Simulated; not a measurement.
# SiH4 (singlet): correlated methods under varied settings at distance H1–H2 along a hydrogen transfer = 1.029 Å

Aim: run SiH4 (singlet) at one geometry under a spread of methods and options, and see what each costs and gives.

Program: an electronic-structure code, Gaussian basis. Level of theory: the settings change from run to run. These are calculated values, not measurements.

10 further runs of the same task are left out: 1 for a mislabelled method, 9 that didn't finish.

### Step 1. What is computed

The geometry derives from fragments relaxed apart (PBE0/def2-TZVP) and kept rigid, so it is no stationary point. A hydrogen atom is moved between rigid fragments.

5 atoms, charge 0, spin multiplicity 1.

Atoms are counted from 1 here; the program's logs count them from 0.

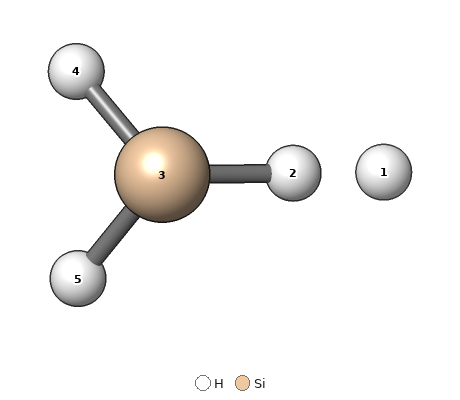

The structure; hydrogen white, silicon light orange; atoms are numbered from 1 in the order of the file.

### Step 2. CISDT/6-31G

in.yaml reads:

```yaml
crystal:
  periodic: [false, false, false]
  atoms:
    - {symbol: H, position_ang: [-2.428798, 0.054876, 0.000000]}
    - {symbol: H, position_ang: [-1.399798, 0.054876, 0.000000]}
    - {symbol: Si, position_ang: [0.087202, 0.054876, 0.000000]}
    - {symbol: H, position_ang: [0.699383, -0.819409, 1.090012]}
    - {symbol: H, position_ang: [0.699383, -0.819409, -1.090012]}
basis:
  gaussian: {orbitals: 6-31G}
correlation: {active_space: {ras: {orbitals: [4, 0, 12], electrons: 8, max_holes: 3, max_particles: 3}, fixed_orbitals: true}}
accuracy: high
output: {forces: true}
```

On the command line:

```console
dft run in.yaml --threads 1 --pin off --events-out ev --progress --plain --max-ram 2393MiB
```

The program printed:

```text
Functional definition: HF
  name "HF"
  cite "Fock, Z. Phys. 61, 126 (1930) doi:10.1007/BF01340294"
  parent pbe
  exchange = exact_x
  correlation = 0
470 factors; integrals over basis functions are off by at most 3.6e-9 eV
mean field evaluation 1: about -7918.3468 eV, gradient 8.4e0 eV
mean field evaluation 2: about -7918.3484 eV, gradient 8.4e0 eV
mean field evaluation 4: about -7918.7792 eV, gradient 4.9e-1 eV
mean field evaluation 8: about -7918.7813 eV, gradient 8.7e-7 eV
mean field -7918.78133886 eV, -291.0098466604 hartree, gradient 1.5e-8 eV, S^2 0.000000; 0 other end points of the search recorded, 0 dependent functions left out
reference -7918.78133886 eV, -291.0098466604 hartree; 9, 9 occupied and 12, 12 virtual orbitals, 470 factors
state -7921.69073262 eV, -291.1167649088 hartree
the calculation of the forces begins
mean field evaluation 16: about -7918.7813 eV, gradient 1.5e-8 eV
Total energy: -7921.69073262 eV, -291.1167649088 hartree
Atom 0 at    -2.428798     0.054876     0.000000 Å, force     0.978221    -0.731459     0.000000 eV/Å
Atom 1 at    -1.399798     0.054876     0.000000 Å, force    -4.297982     0.774884    -0.000000 eV/Å
Atom 2 at     0.087202     0.054876     0.000000 Å, force     3.824193     0.360183     0.000000 eV/Å
Atom 3 at     0.699383    -0.819409     1.090012 Å, force    -0.252216    -0.201804     0.538641 eV/Å
Atom 4 at     0.699383    -0.819409    -1.090012 Å, force    -0.252216    -0.201804    -0.538641 eV/Å
Dipole moment:    -0.070349    -0.015913     0.000000 e Å
```

Run time: 0.75 s. Hardware: 1 thread of Arm Neoverse V1, shared host.

From the report: 21,565 determinants.

### Step 3. HF/cc-pVDZ

Changes to in.yaml since step 2:

```diff
@@ -9,5 +9,6 @@
 basis:
-  gaussian: {orbitals: 6-31G}
-correlation: {active_space: {ras: {orbitals: [4, 0, 12], electrons: 8, max_holes: 3, max_particles: 3}, fixed_orbitals: true}}
+  gaussian: {orbitals: cc-pVDZ}
+magnetization: {spin_polarized: false}
+hamiltonian: {xc: hf}
 accuracy: high
-output: {forces: true}
+output: {orbitals: {seedname: orbitals}}
```

Same command.

The program printed:

```text
Functional definition: HF
  name "HF"
  cite "Fock, Z. Phys. 61, 126 (1930) doi:10.1007/BF01340294"
  parent pbe
  exchange = exact_x
  correlation = 0
799 factors; integrals over basis functions are off by at most 3.3e-9 eV
mean field evaluation 1: about -7919.7488 eV, gradient 9.4e0 eV
mean field evaluation 2: about -7919.7540 eV, gradient 9.4e0 eV
mean field evaluation 4: about -7920.2801 eV, gradient 6.3e-1 eV
mean field evaluation 8: about -7920.2830 eV, gradient 3.1e-4 eV
mean field -7920.28302142 eV, -291.0650324765 hartree, gradient 7.7e-8 eV, S^2 0.000000; 0 other end points of the search recorded, 0 dependent functions left out
reference -7920.28302142 eV, -291.0650324765 hartree; 9, 9 occupied and 29, 29 virtual orbitals, 799 factors
Total energy: -7920.28302142 eV, -291.0650324765 hartree
```

Wall time 0.33 s (1 thread of Arm Neoverse V1, shared host).

### Step 4. CCSD(T) on RHF/STO-3G

Changes to in.yaml since step 3:

```diff
@@ -9,6 +9,5 @@
 basis:
-  gaussian: {orbitals: cc-pVDZ}
+  gaussian: {orbitals: STO-3G, fitting: {mean_field: def2-universal-jkfit}}
 magnetization: {spin_polarized: false}
-hamiltonian: {xc: hf}
-accuracy: high
-output: {orbitals: {seedname: orbitals}}
+correlation: {method: ccsd_t, electrons: outside_noble_gas}
+output: {forces: true}
```

Launched as before.

The program printed:

```text
Functional definition: HF
  name "HF"
  cite "Fock, Z. Phys. 61, 126 (1930) doi:10.1007/BF01340294"
  parent pbe
  exchange = exact_x
  correlation = 0
200 factors; integrals over basis functions are off by at most 7.5e-3 eV
mean field evaluation 1: about -7827.6376 eV, gradient 9.5e0 eV
mean field evaluation 2: about -7828.0966 eV, gradient 2.4e0 eV
mean field evaluation 4: about -7828.1338 eV, gradient 2.3e-1 eV
mean field evaluation 8: about -7828.0968 eV, gradient 2.4e0 eV
mean field -7828.13467937 eV, -287.6786433665 hartree, gradient 3.5e-7 eV, S^2 0.000000; 0 other end points of the search recorded, 0 dependent functions left out; unrestricted orbitals would lower it
mean field evaluation 16: about -7829.0113 eV, gradient 2.3e-1 eV
5 core orbitals not correlated: weight in the atoms' cores, before any rotation towards them, 1.000 or more for the frozen orbitals, at most 0.000 for the correlated occupied ones
reference -7828.13467937 eV, -287.6786433665 hartree; 4, 4 occupied and 4, 4 virtual orbitals, 200 factors
second order -1.72216727 eV of doubles, -0.00000000 eV of singles
cycle   1  -2.30905276 eV  change   -5.9e-1 eV  update   9.3e-2
cycle   2  -2.83893310 eV  change   -5.3e-1 eV  update   5.4e-2
cycle   3  -2.86741717 eV  change   -2.8e-2 eV  update   1.9e-2
cycle   4  -2.89120008 eV  change   -2.4e-2 eV  update   7.1e-3
cycle   5  -2.88944511 eV  change    1.8e-3 eV  update   2.1e-3
cycle   6  -2.88769521 eV  change    1.7e-3 eV  update   8.2e-4
cycle   7  -2.88895210 eV  change   -1.3e-3 eV  update   2.8e-4
cycle   8  -2.88890244 eV  change    5.0e-5 eV  update   9.9e-5
cycle   9  -2.88876344 eV  change    1.4e-4 eV  update   3.1e-5
cycle  10  -2.88880428 eV  change   -4.1e-5 eV  update   7.2e-6
cycle  11  -2.88880117 eV  change    3.1e-6 eV  update   1.9e-6
perturbative correction -0.02925003 eV, -0.0010749188 hartree
the calculation of the forces begins
Total energy: -7831.05273057 eV, -287.7858797701 hartree
Atom 0 at    -2.428798     0.054876     0.000000 Å, force     1.037679    -0.608313     0.000000 eV/Å
Atom 1 at    -1.399798     0.054876     0.000000 Å, force    -4.381029     0.510561     0.000000 eV/Å
Atom 2 at     0.087202     0.054876     0.000000 Å, force     5.030655    -1.052031    -0.000000 eV/Å
Atom 3 at     0.699383    -0.819409     1.090012 Å, force    -0.843653     0.574892    -0.499612 eV/Å
Atom 4 at     0.699383    -0.819409    -1.090012 Å, force    -0.843653     0.574892     0.499612 eV/Å
Dipole moment:    -0.009620     0.073341    -0.000000 e Å
```

Wall time 0.18 s (1 thread of Arm Neoverse V1, shared host).

From the report: correlation -2.9181 eV; T1 0.023; largest double amplitude 0.31.

### Step 5. HF/6-31++G**

Changes to in.yaml since step 4:

```diff
@@ -9,5 +9,6 @@
 basis:
-  gaussian: {orbitals: STO-3G, fitting: {mean_field: def2-universal-jkfit}}
+  gaussian: {orbitals: "6-31++G**"}
 magnetization: {spin_polarized: false}
-correlation: {method: ccsd_t, electrons: outside_noble_gas}
-output: {forces: true}
+hamiltonian: {xc: hf}
+accuracy: high
+output: {orbitals: {seedname: orbitals}}
```

Same command.

The program printed:

```text
Functional definition: HF
  name "HF"
  cite "Fock, Z. Phys. 61, 126 (1930) doi:10.1007/BF01340294"
  parent pbe
  exchange = exact_x
  correlation = 0
902 factors; integrals over basis functions are off by at most 3.8e-9 eV
mean field evaluation 1: about -7919.3299 eV, gradient 9.4e0 eV
mean field evaluation 2: about -7919.3347 eV, gradient 9.4e0 eV
mean field evaluation 4: about -7919.9114 eV, gradient 6.8e-1 eV
mean field evaluation 8: about -7919.9155 eV, gradient 4.3e-4 eV
mean field -7919.91551183 eV, -291.0515267481 hartree, gradient 1.2e-8 eV, S^2 0.000000; 0 other end points of the search recorded, 0 dependent functions left out
reference -7919.91551183 eV, -291.0515267481 hartree; 9, 9 occupied and 38, 38 virtual orbitals, 902 factors
Total energy: -7919.91551183 eV, -291.0515267481 hartree
```

Wall time 0.42 s (1 thread of Arm Neoverse V1, shared host).

### Step 6. MP2 on UHF/6-31++G**

Changes to in.yaml since step 5:

```diff
@@ -10,5 +10,4 @@
   gaussian: {orbitals: "6-31++G**"}
-magnetization: {spin_polarized: false}
-hamiltonian: {xc: hf}
-accuracy: high
-output: {orbitals: {seedname: orbitals}}
+magnetization: {spin_polarized: true, initial_magnetization: 0}
+correlation: {method: mp2, electrons: all}
+output: {forces: true}
```

Launched as before.

The program printed:

```text
Functional definition: HF
  name "HF"
  cite "Fock, Z. Phys. 61, 126 (1930) doi:10.1007/BF01340294"
  parent pbe
  exchange = exact_x
  correlation = 0
421 factors; integrals over basis functions are off by at most 1.6e-3 eV
mean field evaluation 1: about -7919.3169 eV, gradient 6.6e0 eV
mean field evaluation 2: about -7919.3326 eV, gradient 6.7e0 eV
mean field evaluation 4: about -7919.9114 eV, gradient 4.8e-1 eV
mean field evaluation 8: about -7919.9155 eV, gradient 5.1e-4 eV
mean field evaluation 16: about -7920.6978 eV, gradient 2.7e-4 eV
mean field evaluation 32: about -7915.0261 eV, gradient 1.4e1 eV
mean field evaluation 64: about -7917.6599 eV, gradient 1.2e1 eV
mean field -7920.69778294 eV, -291.0802746812 hartree, gradient 1.9e-6 eV, S^2 0.829244; 5 other end points of the search recorded, 0 dependent functions left out
reference -7920.69778294 eV, -291.0802746812 hartree; 9, 9 occupied and 38, 38 virtual orbitals, 421 factors
second order -3.03672831 eV of doubles, -0.00000000 eV of singles
the calculation of the forces begins
Total energy: -7923.73451124 eV, -291.1918723881 hartree
Atom 0 at    -2.428798     0.054876     0.000000 Å, force     0.237172    -0.409884     0.000000 eV/Å
Atom 1 at    -1.399798     0.054876     0.000000 Å, force    -2.572746     0.477397     0.000000 eV/Å
Atom 2 at     0.087202     0.054876     0.000000 Å, force     3.527188    -1.244342     0.000000 eV/Å
Atom 3 at     0.699383    -0.819409     1.090012 Å, force    -0.595807     0.588414    -0.003590 eV/Å
Atom 4 at     0.699383    -0.819409    -1.090012 Å, force    -0.595807     0.588414     0.003590 eV/Å
Dipole moment:     0.005941     0.092137     0.000000 e Å
```

Run time: 0.96 s. Hardware: 1 thread of Arm Neoverse V1, shared host.

From the report: ⟨S²⟩ of the determinant 0.829 (pure singlet: 0.00). The determinant is far from a pure spin state, so its energy mixes those of several spin states (harmless only where they are near-degenerate, as at dissociation).

(Part 1 of 2 ends here.)
